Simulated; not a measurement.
# AlN: X-ray emission and the states behind it

AlN in the hexagonal space group P6₃mc, with a = 3.113 Å and c = 4.981 Å. Computed with PBEsol (a plane-wave cutoff of 420 eV and 12 × 12 × 6 k-points); the density of states was taken on 18 × 18 × 10 k-points. Each emission line was made from the density of states around the emitting atom, broadened by 0.2 eV (Gaussian, full width), by the core hole's lifetime and by 0.08 eV more for each eV of depth, for the lifetime of the hole that is left in the band, without transition matrix elements; energies count from the valence-band top, not from the core level.

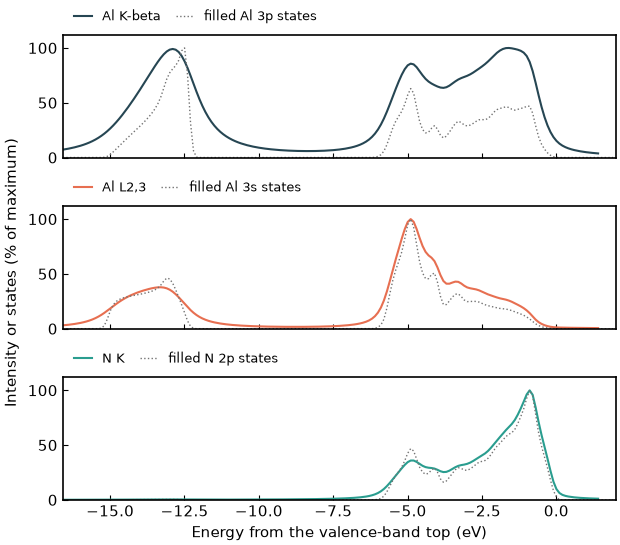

Maxima of at least 15 % of a line's height: Al K-beta at −12.9 eV (99 %), −4.9 eV (86 %) and −1.6 eV (100 %); Al L2,3 at −13.3 eV (38 %), −4.9 eV (100 %) and −3.4 eV (43 %); N K at −4.9 eV (36 %) and −0.9 eV (100 %). Each line shows only some of the states around its own atom: Al K-beta the p states of Al; Al L2,3 the s and d states of Al (this run's projection holds Al 3s alone); N K the p states of N.

The run (SCF, bands and DOS, PBEsol, AlN, 4 atoms, k-mesh 12×12×6, cutoff 420 eV, dense mesh 18×18×10) took 8.7 s on 2 threads of Arm Neoverse V2, shared host.
